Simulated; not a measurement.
**The substitutional impurity Ti_Sr in SrO (Fm-3m) at charge 0**

One charge state (0) of a substitutional impurity in SrO (Fm-3m), run in a cell of 54 host atoms with 1 Sr taken out and 1 Ti put in.

Main program and level: unnamed code; plane-wave PAW DFT, r2SCAN; relaxation and single points of a defect supercell.

In doubt: warnings of the run leave room for a lower electronic state, so energies may not be the lowest and differences between runs may mislead.

## Step 1: Set-up

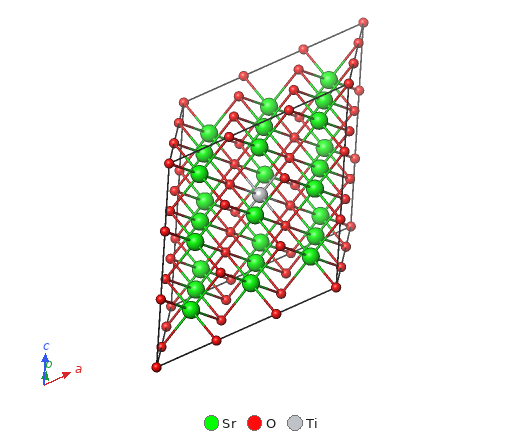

The cell as given, slightly off an axis (strontium green, oxygen red, titanium light grey). Bonds to atoms that aren't drawn are left out. Some periodic images of atoms are drawn too.

The cell holds 54 atoms: 26 Sr, 27 O and 1 Ti. Cell: a = 10.947 Å, b = 10.947 Å, c = 10.947 Å, α = 60.0°, β = 60.0°, γ = 60.0°. It derives from SrO (space group Fm-3m). Nearest the centre at fractional (0.500, 0.500, 0.500): Ti27 at 0.00 Å, O30 at 2.58 Å, O36 at 2.58 Å, O52 at 2.58 Å, O48 at 2.58 Å, O46 at 2.58 Å, O34 at 2.58 Å, Sr11 at 3.65 Å.

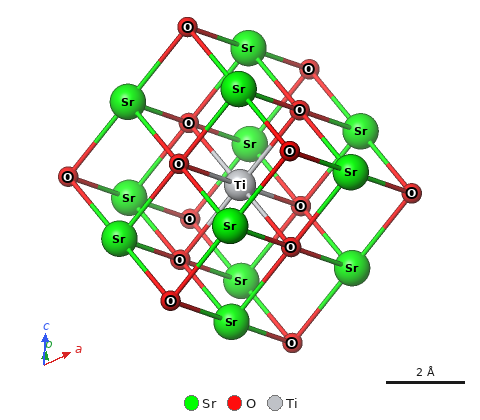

The atoms within 5 Å of the centre.

The host's dielectric constants go in as inputs: 3.86 for the electrons alone, 21.43 with the ions, computed on the host (DFPT, PBEsol, on the r2SCAN cell), and a cell off the functional's own equilibrium shifts the ionic part.

The cell's shortest repeat is 10.9 Å.

## Step 2: Relaxation, r2SCAN

Random displacements of about 0.05 Å break the site symmetry at the start, so that the relaxation can reach a distorted minimum if there is one. Forces are taken at one point at (¼, ¼, ¼).

A first try with fixed occupations did not converge (100 cycles in all, 95 s). This run has a Fermi–Dirac width of 0.01 eV.

File q0.relax_smeared/input.yaml:

```yaml
crystal:
  lattice:
    - [0.0, 7.74040792, 7.74040792]
    - [7.74040792, 0.0, 7.74040792]
    - [7.74040792, 7.74040792, 0.0]
  atoms:
    - { symbol: Sr, position: [0.16666667, 0.16666667, 0.16666667] }
    - { symbol: O, position: [0.0, 0.0, 0.0] }
    - { symbol: Sr, position: [0.16666667, 0.16666667, 0.5] }
    - { symbol: O, position: [0.0, 0.0, 0.33333333] }
    - { symbol: Sr, position: [0.16666667, 0.16666667, 0.83333333] }
    - { symbol: O, position: [0.0, 0.0, 0.66666667] }
    - { symbol: Sr, position: [0.16666667, 0.5, 0.16666667] }
    - { symbol: O, position: [0.0, 0.33333333, 0.0] }
    - { symbol: Sr, position: [0.16666667, 0.5, 0.5] }
    - { symbol: O, position: [0.0, 0.33333333, 0.33333333] }
    - { symbol: Sr, position: [0.16666667, 0.5, 0.83333333] }
    - { symbol: O, position: [0.0, 0.33333333, 0.66666667] }
    - { symbol: Sr, position: [0.16666667, 0.83333333, 0.16666667] }
    - { symbol: O, position: [0.0, 0.66666667, 0.0] }
    - { symbol: Sr, position: [0.16666667, 0.83333333, 0.5] }
    - { symbol: O, position: [0.0, 0.66666667, 0.33333333] }
    - { symbol: Sr, position: [0.16666667, 0.83333333, 0.83333333] }
    - { symbol: O, position: [0.0, 0.66666667, 0.66666667] }
    - { symbol: Sr, position: [0.5, 0.16666667, 0.16666667] }
    - { symbol: O, position: [0.33333333, 0.0, 0.0] }
    - { symbol: Sr, position: [0.5, 0.16666667, 0.5] }
    - { symbol: O, position: [0.33333333, 0.0, 0.33333333] }
    - { symbol: Sr, position: [0.5, 0.16666667, 0.83333333] }
    - { symbol: O, position: [0.33333333, 0.0, 0.66666667] }
    - { symbol: Sr, position: [0.5, 0.5, 0.16666667] }
    - { symbol: O, position: [0.33333333, 0.33333333, 0.0] }
    - { symbol: Ti, position: [0.5, 0.5, 0.5] }
    - { symbol: O, position: [0.33333333, 0.33333333, 0.33333333] }
    - { symbol: Sr, position: [0.5, 0.5, 0.83333333] }
    - { symbol: O, position: [0.33333333, 0.33333333, 0.66666667] }
    - { symbol: Sr, position: [0.5, 0.83333333, 0.16666667] }
    - { symbol: O, position: [0.33333333, 0.66666667, 0.0] }
    - { symbol: Sr, position: [0.5, 0.83333333, 0.5] }
    - { symbol: O, position: [0.33333333, 0.66666667, 0.33333333] }
    - { symbol: Sr, position: [0.5, 0.83333333, 0.83333333] }
    - { symbol: O, position: [0.33333333, 0.66666667, 0.66666667] }
    - { symbol: Sr, position: [0.83333333, 0.16666667, 0.16666667] }
    - { symbol: O, position: [0.66666667, 0.0, 0.0] }
    - { symbol: Sr, position: [0.83333333, 0.16666667, 0.5] }
    - { symbol: O, position: [0.66666667, 0.0, 0.33333333] }
    - { symbol: Sr, position: [0.83333333, 0.16666667, 0.83333333] }
    - { symbol: O, position: [0.66666667, 0.0, 0.66666667] }
    - { symbol: Sr, position: [0.83333333, 0.5, 0.16666667] }
    - { symbol: O, position: [0.66666667, 0.33333333, 0.0] }
    - { symbol: Sr, position: [0.83333333, 0.5, 0.5] }
    - { symbol: O, position: [0.66666667, 0.33333333, 0.33333333] }
    - { symbol: Sr, position: [0.83333333, 0.5, 0.83333333] }
    - { symbol: O, position: [0.66666667, 0.33333333, 0.66666667] }
    - { symbol: Sr, position: [0.83333333, 0.83333333, 0.16666667] }
    - { symbol: O, position: [0.66666667, 0.66666667, 0.0] }
    - { symbol: Sr, position: [0.83333333, 0.83333333, 0.5] }
    - { symbol: O, position: [0.66666667, 0.66666667, 0.33333333] }
    - { symbol: Sr, position: [0.83333333, 0.83333333, 0.83333333] }
    - { symbol: O, position: [0.66666667, 0.66666667, 0.66666667] }
  host:
    repeats: [3, 3, 3]
    atoms:
      - { symbol: Sr, position: [0.5, 0.5, 0.5] }
      - { symbol: O, position: [0.0, 0.0, 0.0] }
basis:
  ecutwfc: 500
  xc_grid: 2
hamiltonian:
  xc: r2scan
  pseudopotentials: { kind: paw, paw: { folder: soft_1 } }
kpoints:
  mp_grid: { grid: [1, 1, 1], shift: [0.25, 0.25, 0.25] }
scf:
  occupations: { method: fermi_dirac, width: 0.01 }
  max_iter: 100
output:
  forces: true
  charged_corrections:
    epsilon: 3.86
    static_epsilon: 21.43
    defect_position: [0.5, 0.5, 0.5]
relax:
  f_tol: 0.02
  max_steps: 80
  random_displacement: { amplitude: 0.05, seed: 808 }
checkpoint:
  write: "../q0.relax_smeared.run"
  compress: false
  write_wavefunctions: true
  write_every: 100000
```

Started as:

```
$ dft run input.yaml --threads 4 --pin off --max-ram 15073MiB --backend cpu --events-out ev --progress --plain --runs-dir out
```

Numbers of over 12 decimals in the logs are rounded to 6 here.

The log of the run:

```text
[... repeated set-up lines and file paths are left out, and long positions are rounded to six places ...]
Engine: dft, x86_64-unknown-linux-gnu
Pseudopotentials: kind: paw
Pseudopotential: Sr, paw, valence charge 10, recommended cutoff 500 eV (meta_gga), soft_1/Sr.paw
Pseudopotential: O, paw, valence charge 6, recommended cutoff 500 eV (meta_gga), soft_1/O.paw
Pseudopotential: Ti, paw, valence charge 12, recommended cutoff 500 eV (meta_gga), soft_1/Ti.paw
Functional definition: r2SCAN
  parameter k0 = 0.174
  parameter k1 = 0.065
  parameter a1 = 4.9479
  exchange = r2scan_x(k0 = k0, k1 = k1, a1 = a1)
  correlation = r2scan_c
Crystal: 54 atoms, lattice volume = 927.516 Å³
Basis set: ecut = 500 eV, 23505 PW (Γ), exchange–correlation on 160×160×160 points (8 copies of the dense FFT grid, shifted against one another)
Bands: 271, of which v1, the nominal top of the filled ones, is band 217 counted from 1 (216 counted from 0)
Symmetry: 1 space group operations
k-points: 1
Non-local potential: Sr, projectors of the file, l = 0: 3, l = 1: 2, l = 2: 2
Non-local potential: O, projectors of the file, l = 0: 2, l = 1: 2, l = 2: 1
Non-local potential: Ti, projectors of the file, l = 0: 3, l = 1: 2, l = 2: 3, l = 3: 1
PAW form: soft (Blöchl's): semilocal exchange-correlation on the pseudo side does not see the compensation charge
PAW frozen core: Sr, regenerated for the run's functional (the file was generated under x = pbe(κ = 0.804, μ = 0.219515), c = pbe(β = 0.066725))
PAW frozen core: O, regenerated for the run's functional (the file was generated under x = pbe(κ = 0.804, μ = 0.219515), c = pbe(β = 0.066725))
PAW frozen core: Ti, regenerated for the run's functional (the file was generated under x = pbe(κ = 0.804, μ = 0.219515), c = pbe(β = 0.066725))
PAW one-centre angular grid: Sr, 302 points (default); XC on 160 Gauss nodes
PAW one-centre angular grid: O, 302 points (default); XC on 160 Gauss nodes
PAW one-centre angular grid: Ti, 590 points (default); XC on 160 Gauss nodes
Initial density: superposition of atomic densities (chi_scale 0.1, normalization cell, long waves kept (reshape's long-wave potential 0.12 eV rms))
Initial wavefunctions: pseudopotential atomic-orbital guess
Functional: x = r2scan, c = r2scan; τ floored in thin density (d = 2e-4 eV/Å³)
SCF iter   1: F=—  HF=-110377.984697 eV  |F-HF|=—  |Δ(HF+E_count)|=         —  Δρ=7.86e-2  dr2=6.71e1  dr2_τ=2.35e0  ethr=3.10e-3  ⟨swp⟩=10.0  Hψ=1457  notcnv=0  defer=40
preconditioner: auto → Kerker (q_TF=auto, 2.404 Å⁻¹)  [metal: Δε(μ)=0.012 eV  Ē_g=15.187 eV  σ=0.010 eV  W_gap=0.29  n_scr=228 (ndim 8)  ℏωp=23.6 eV  f_vac=0.000  D(μ)=91.90/eV (n_scr^D=1242)]
SCF iter   2: F=—  HF=-110374.467863 eV  |F-HF|=—  |Δ(HF+E_count)|=    3.52e0  Δρ=3.28e-2  dr2=1.17e1  dr2_τ=1.32e0  ethr=3.10e-3  ⟨swp⟩=4.0  Hψ=554  notcnv=0  defer=43
SCF iter   3: F=—  HF=-110374.559822 eV  |F-HF|=—  |Δ(HF+E_count)|=   9.20e-2  Δρ=1.89e-2  dr2=6.21e0  dr2_τ=1.55e-1  ethr=2.70e-3  ⟨swp⟩=3.0  Hψ=465  notcnv=0  defer=43
SCF iter   4: F=—  HF=-110375.122744 eV  |F-HF|=—  |Δ(HF+E_count)|=   5.63e-1  Δρ=1.80e-2  dr2=2.29e0  dr2_τ=2.54e-1  ethr=1.43e-3  ⟨swp⟩=4.0  Hψ=546  notcnv=0  defer=43
SCF iter   5: F=—  HF=-110375.188807 eV  |F-HF|=—  |Δ(HF+E_count)|=   6.61e-2  Δρ=1.98e-2  dr2=1.65e0  dr2_τ=1.71e-1  ethr=5.27e-4  ⟨swp⟩=3.0  Hψ=545  notcnv=0  defer=43
SCF iter   6: F=—  HF=-110375.096204 eV  |F-HF|=—  |Δ(HF+E_count)|=   9.26e-2  Δρ=3.79e-3  dr2=2.74e-1  dr2_τ=7.68e-3  ethr=3.80e-4  ⟨swp⟩=3.0  Hψ=457  notcnv=0  defer=43
SCF iter   7: F=—  HF=-110375.142711 eV  |F-HF|=—  |Δ(HF+E_count)|=   4.65e-2  Δρ=8.99e-3  dr2=3.96e-1  dr2_τ=2.94e-2  ethr=6.30e-5  ⟨swp⟩=3.0  Hψ=249  notcnv=0  defer=43
SCF iter   8: F=—  HF=-110375.137482 eV  |F-HF|=—  |Δ(HF+E_count)|=   5.23e-3  Δρ=7.28e-3  dr2=2.79e-1  dr2_τ=2.12e-2  ethr=6.30e-5  ⟨swp⟩=2.0  Hψ=319  notcnv=0  defer=43
SCF iter   9: F=—  HF=-110375.135837 eV  |F-HF|=—  |Δ(HF+E_count)|=   1.64e-3  Δρ=1.06e-2  dr2=4.68e-1  dr2_τ=3.80e-2  ethr=6.30e-5  ⟨swp⟩=2.0  Hψ=428  notcnv=0  defer=43
SCF iter  10: F=—  HF=-110375.136313 eV  |F-HF|=—  |Δ(HF+E_count)|=   4.75e-4  Δρ=1.16e-2  dr2=5.19e-1  dr2_τ=4.93e-2  ethr=6.30e-5  ⟨swp⟩=3.0  Hψ=457  notcnv=0  defer=43
SCF iter  11: F=—  HF=-110375.134747 eV  |F-HF|=—  |Δ(HF+E_count)|=   1.57e-3  Δρ=1.17e-2  dr2=5.22e-1  dr2_τ=2.38e-2  ethr=6.30e-5  ⟨swp⟩=2.0  Hψ=235  notcnv=0  defer=43
SCF iter  12: F=—  HF=-110375.113577 eV  |F-HF|=—  |Δ(HF+E_count)|=   2.12e-2  Δρ=2.92e-3  dr2=3.51e-2  dr2_τ=1.27e-3  ethr=6.30e-5  ⟨swp⟩=2.0  Hψ=238  notcnv=0  defer=43
SCF iter  13: F=—  HF=-110375.116664 eV  |F-HF|=—  |Δ(HF+E_count)|=   3.09e-3  Δρ=5.95e-3  dr2=1.34e-1  dr2_τ=1.25e-2  ethr=8.09e-6  ⟨swp⟩=3.0  Hψ=464  notcnv=0  defer=43  recentre
SCF iter  14: F=—  HF=-110375.113745 eV  |F-HF|=—  |Δ(HF+E_count)|=   2.92e-3  Δρ=9.14e-4  dr2=3.37e-3  dr2_τ=2.57e-4  ethr=8.09e-6  ⟨swp⟩=2.0  Hψ=453  notcnv=0  defer=43
SCF iter  15: F=—  HF=-110375.115364 eV  |F-HF|=—  |Δ(HF+E_count)|=   1.62e-3  Δρ=3.03e-4  dr2=3.92e-4  dr2_τ=2.90e-5  ethr=7.76e-7  ⟨swp⟩=2.0  Hψ=272  notcnv=0  defer=43
SCF iter  16: F=—  HF=-110375.115396 eV  |F-HF|=—  |Δ(HF+E_count)|=   3.13e-5  Δρ=3.29e-4  dr2=4.48e-4  dr2_τ=3.61e-5  ethr=9.03e-8  ⟨swp⟩=2.0  Hψ=446  notcnv=0  defer=43
SCF iter  17: F=—  HF=-110375.115445 eV  |F-HF|=—  |Δ(HF+E_count)|=   4.88e-5  Δρ=1.92e-4  dr2=1.83e-4  dr2_τ=2.17e-5  ethr=9.03e-8  ⟨swp⟩=2.0  Hψ=452  notcnv=0  defer=43
SCF iter  18: F=—  HF=-110375.115533 eV  |F-HF|=—  |Δ(HF+E_count)|=   8.81e-5  Δρ=5.30e-4  dr2=1.09e-3  dr2_τ=8.09e-5  ethr=4.22e-8  ⟨swp⟩=2.0  Hψ=535  notcnv=0  defer=43  recentre
SCF iter  19: F=—  HF=-110375.115523 eV  |F-HF|=—  |Δ(HF+E_count)|=   9.16e-6  Δρ=2.42e-4  dr2=2.38e-4  dr2_τ=1.67e-5  ethr=4.22e-8  ⟨swp⟩=2.0  Hψ=446  notcnv=0  defer=43
SCF iter  20: F=—  HF=-110375.115528 eV  |F-HF|=—  |Δ(HF+E_count)|=   4.19e-6  Δρ=1.54e-4  dr2=8.40e-5  dr2_τ=7.17e-6  ethr=4.22e-8  ⟨swp⟩=2.0  Hψ=446  notcnv=0  defer=43
SCF iter  21: F=—  HF=-110375.115478 eV  |F-HF|=—  |Δ(HF+E_count)|=   5.01e-5  Δρ=1.33e-4  dr2=6.05e-5  dr2_τ=2.87e-6  ethr=1.93e-8  ⟨swp⟩=2.0  Hψ=446  notcnv=0  defer=43
SCF iter  22: F=—  HF=-110375.115425 eV  |F-HF|=—  |Δ(HF+E_count)|=   5.30e-5  Δρ=1.99e-4  dr2=1.48e-4  dr2_τ=1.29e-5  ethr=1.39e-8  ⟨swp⟩=2.0  Hψ=446  notcnv=0  defer=43  recentre
SCF iter  23: F=—  HF=-110375.115555 eV  |F-HF|=—  |Δ(HF+E_count)|=   1.31e-4  Δρ=1.86e-4  dr2=1.26e-4  dr2_τ=1.11e-5  ethr=1.39e-8  ⟨swp⟩=3.0  Hψ=448  notcnv=0  defer=43
[...]
[... the SCF cycles and remarks between the steps are left out from here to the last step ...]
relax step   2: F+E_penalty+E_count = -110376.05584052 eV  Δ(F+E_penalty+E_count) = -9.406e-1 eV  max|allowed force component| = 6.595e-1 eV/Å  Δτ_max = 0.1948 Å  (31 SCF iters, accepted)
relax step   3: F+E_penalty+E_count = -110376.49870860 eV  Δ(F+E_penalty+E_count) = -4.429e-1 eV  max|allowed force component| = 3.845e-1 eV/Å  Δτ_max = 0.0815 Å  (17 SCF iters, accepted)
relax step   4: F+E_penalty+E_count = -110376.66201037 eV  Δ(F+E_penalty+E_count) = -1.633e-1 eV  max|allowed force component| = 1.485e-1 eV/Å  Δτ_max = 0.1079 Å  (20 SCF iters, accepted)
relax step   5: F+E_penalty+E_count = -110376.68239154 eV  Δ(F+E_penalty+E_count) = -2.038e-2 eV  max|allowed force component| = 1.468e-1 eV/Å  Δτ_max = 0.0458 Å  (15 SCF iters, accepted)
relax step   6: F+E_penalty+E_count = -110376.72147060 eV  Δ(F+E_penalty+E_count) = -3.908e-2 eV  max|allowed force component| = 4.918e-1 eV/Å  Δτ_max = 0.0980 Å  (14 SCF iters, accepted)
relax step   7: F+E_penalty+E_count = -110376.56516803 eV  Δ(F+E_penalty+E_count) = +1.563e-1 eV  max|allowed force component| = 1.774e0 eV/Å  Δτ_max = 0.1953 Å  (10 SCF iters, rejected (line search))
relax step   8: F+E_penalty+E_count = -110376.82773282 eV  Δ(F+E_penalty+E_count) = -1.063e-1 eV  max|allowed force component| = 4.465e-1 eV/Å  Δτ_max = 0.0829 Å  (11 SCF iters, accepted)
relax step   9: F+E_penalty+E_count = -110376.94077773 eV  Δ(F+E_penalty+E_count) = -1.130e-1 eV  max|allowed force component| = 3.390e-1 eV/Å  Δτ_max = 0.0974 Å  (10 SCF iters, accepted)
relax step  10: F+E_penalty+E_count = -110377.01579583 eV  Δ(F+E_penalty+E_count) = -7.502e-2 eV  max|allowed force component| = 6.545e-2 eV/Å  Δτ_max = 0.1500 Å  (9 SCF iters, accepted)
relax step  11: F+E_penalty+E_count = -110377.01719411 eV  Δ(F+E_penalty+E_count) = -1.398e-3 eV  max|allowed force component| = 5.231e-2 eV/Å  Δτ_max = 0.0193 Å  (8 SCF iters, accepted)
SCF iter   1: F=—  HF=-110377.012552 eV  |F-HF|=—  |Δ(HF+E_count)|=         —  Δρ=6.35e-4  dr2=2.25e-3  dr2_τ=1.95e-2  ethr=3.36e-6  ⟨swp⟩=6.0  Hψ=826  notcnv=0  defer=44
SCF iter   2: F=—  HF=-110377.016582 eV  |F-HF|=—  |Δ(HF+E_count)|=   4.03e-3  Δρ=4.32e-4  dr2=2.13e-3  dr2_τ=1.21e-4  ethr=5.18e-7  ⟨swp⟩=2.0  Hψ=539  notcnv=0  defer=44
SCF iter   3: F=—  HF=-110377.016569 eV  |F-HF|=—  |Δ(HF+E_count)|=   1.34e-5  Δρ=3.59e-4  dr2=1.73e-3  dr2_τ=8.07e-5  ethr=4.91e-7  ⟨swp⟩=2.0  Hψ=454  notcnv=0  defer=44
SCF iter   4: F=—  HF=-110377.016420 eV  |F-HF|=—  |Δ(HF+E_count)|=   1.49e-4  Δρ=7.97e-5  dr2=3.50e-5  dr2_τ=4.99e-6  ethr=3.98e-7  ⟨swp⟩=2.0  Hψ=426  notcnv=0  defer=44
SCF iter   5: F=—  HF=-110377.018208 eV  |F-HF|=—  |Δ(HF+E_count)|=   1.79e-3  Δρ=2.40e-5  dr2=4.69e-6  dr2_τ=3.52e-7  ethr=8.07e-9  ⟨swp⟩=2.0  Hψ=444  notcnv=0  defer=44
SCF iter   6: F=—  HF=-110377.018210 eV  |F-HF|=—  |Δ(HF+E_count)|=   1.50e-6  Δρ=8.42e-6  dr2=3.90e-7  dr2_τ=6.88e-8  ethr=1.08e-9  ⟨swp⟩=2.0  Hψ=444  notcnv=0  defer=44
SCF iter   7: F=-110377.018210 eV  HF=-110377.018210 eV  |F-HF|=8.79e-9  |Δ(HF+E_count)|=   1.64e-7  Δρ=3.53e-6  dr2=6.40e-8  dr2_τ=9.07e-9  ethr=2.30e-11  ⟨swp⟩=5.0  Hψ=1007  notcnv=0
SCF 12 converged in 7 iterations: F = -110377.018210 eV  dr2 = 6.40e-8
relax step  12: F+E_penalty+E_count = -110377.01820974 eV  Δ(F+E_penalty+E_count) = -1.016e-3 eV  max|allowed force component| = 7.093e-3 eV/Å  Δτ_max = 0.0111 Å  (7 SCF iters, accepted)
NSCF: frozen V_eff on 1 k-points
the band table was solved once a step of the walk had ended and its energy, with any forces and stress, was formed, with the checks that follow a solve (1283 applications of the Hamiltonian). They found nothing against the state; [...]
iter 1 solved again at ethr=1.48e-11 eV; its pass at ethr=3.10e-3 eV (dr2=6.42e-8 eV) is discarded
SCF iter   1: F=—  HF=-110377.018210 eV  |F-HF|=—  |Δ(HF+E_count)|=         —  Δρ=3.53e-6  dr2=6.40e-8  dr2_τ=9.07e-9  ethr=1.48e-11  ⟨swp⟩=1.0  Hψ=753  notcnv=0
SCF iter   2: F=-110377.018210 eV  HF=-110377.018210 eV  |F-HF|=4.70e-9  |Δ(HF+E_count)|=   1.73e-8  Δρ=1.97e-6  dr2=2.32e-8  dr2_τ=2.68e-9  ethr=1.47e-11  ⟨swp⟩=4.0  Hψ=791  notcnv=0
SCF 13 converged in 2 iterations: F = -110377.018210 eV  dr2 = 2.32e-8
NSCF: frozen V_eff on 1 k-points
the band table was solved once a step of the walk had ended and its energy, with any forces and stress, was formed, with the checks that follow a solve (971 applications of the Hamiltonian). They found nothing against the state; [...]
SCF converged after 2 iterations
Free energy (F): -110377.018210 eV
Harris-Foulkes:  -110377.018210 eV  (|F-HF|=4.70e-9)
Internal energy: -110377.018210 eV  (E = F + TS)
E sigma→0 (E₀):  -110377.018210 eV
Fermi energy:    11.351742 eV
--- Per-component energies (eV) ---
  E_band       = -2100.049351
  E_kinetic    = 10983.552161
  E_local      = -24788.328222  (includes V_loc(G=0)·N_el)
  E_nonlocal   = 7499.376578
  E_hartree    = 6857.560150
  E_xc         = -6369.357397
  E_vxc        = -7428.856503  (∫ρ·V_xc dr)
  E_paw        = -75996.535383  (= ΣΔE_a)
  E_vpaw       = -2509.180340  (= ΣTr[D̂ρ^β])
  E_aug_tail   = 0.007387  (compensation charges beyond the density's cutoff)
  E_vtau       = 428.256997  (kinetic-family band-sum trace: ∫τ·v_τ [+ j·A + Jᵃ·Aᵃ] dr)
  E_ewald      = -28558.380675
  E_core_change = -4.912808  (= ΣΔE_core)
  E_smearing   = -0.000000  (= −TS)
  E_closure    = 0.000000  (closes the sum)
  Σ components = -110377.018210   (vs F -110377.018210, Δ=0.00e0)
--- Forces (eV/Å), atoms counted from 1 ---
  atom   1  Sr     0.00042869    -0.00408316     0.00060915
  atom   2  O     -0.00071128     0.00246694    -0.00187425
  [... 6 atoms left out ...]
  atom   9  Sr    -0.00047616    -0.00309644    -0.00262125
  [... 1 atom left out ...]
  atom  11  Sr     0.00279664    -0.00177919    -0.00055340
  [... 3 atoms left out ...]
  atom  15  Sr     0.00226635    -0.00029621    -0.00096932
  [... 11 atoms left out ...]
  atom  27  Ti     0.00166080    -0.00088081    -0.00142512
  [... 2 atoms left out ...]
  atom  30  O      0.00200749     0.00195020     0.00163440
  [... 3 atoms left out ...]
  atom  34  O     -0.00230108     0.00444928     0.00395976
  [... 1 atom left out ...]
  atom  36  O      0.00262734     0.00164256    -0.00150249
  [... 9 atoms left out ...]
  atom  46  O     -0.00338218    -0.00283400     0.00043033
  [... 1 atom left out ...]
  atom  48  O     -0.00375350    -0.00711328    -0.00032840
  [... 3 atoms left out ...]
  atom  52  O      0.00070069    -0.00169408    -0.00246391
  [... 2 atoms left out ...]
  max |Σ_I F_I| component: 4.51e-4 eV/Å
--- Band table (eV) ---
  k-point 0: bands = ["-49.2131", "-26.1937", "-26.1868", "-25.9659", [... 263 left out ...] "15.2634", "15.3105", "15.3492", "15.4922"]
--- Relaxed structure (12 steps of the walk, 11 accepted, 0 SCFs on fresh bases) ---
  F+E_penalty+E_count = -110377.01820974 eV   max|allowed force component| = 7.093e-3 eV/Å
  atoms:
    - { symbol: Sr, position: [0.166236, 0.165963, 0.168190] }
    - { symbol: O, position: [-4.147020899253065e-6, -1.5331954449765532e-5, 0.000361] }
    [... 6 atoms left out ...]
    - { symbol: Sr, position: [0.170624, 0.502589, 0.497394] }
    [... 1 atom left out ...]
    - { symbol: Sr, position: [0.170837, 0.502706, 0.829348] }
    [... 3 atoms left out ...]
    - { symbol: Sr, position: [0.172545, 0.827436, 0.500216] }
    [... 11 atoms left out ...]
    - { symbol: Ti, position: [0.500459, 0.499550, 0.498922] }
    [... 2 atoms left out ...]
    - { symbol: O, position: [0.370543, 0.370223, 0.629679] }
    [... 3 atoms left out ...]
    - { symbol: O, position: [0.336850, 0.662999, 0.336480] }
    [... 1 atom left out ...]
    - { symbol: O, position: [0.336126, 0.663979, 0.664243] }
    [... 9 atoms left out ...]
    - { symbol: O, position: [0.662856, 0.337062, 0.336939] }
    [... 1 atom left out ...]
    - { symbol: O, position: [0.664121, 0.335909, 0.664263] }
    [... 3 atoms left out ...]
    - { symbol: O, position: [0.629818, 0.629465, 0.370202] }
    [... 2 atoms left out ...]
```

Wall time 5.2 min (4 threads of Intel Xeon Platinum 8223CL at 3.00GHz (Skylake/Cascade Lake), shared host); peak memory 2.4 GiB.

(Part 1 of 2 ends here.)

[Logs are printed without paths, hosts, clocks, repeated set-up lines and the standing remarks that a program may print on its own settings, such as how far it seeks lower states.]

[Hosts, paths, dates, database ids (printed as entryN), source tags and the programs' standing remarks are cut or masked in the printed files.]

[A defect's name tells the site on which it was built; relaxed atoms can leave that site.]

[For some hosts the program warned that the k-mesh of the response run may be too coarse for force constants and the static dielectric constant; such warnings are not shown here.]
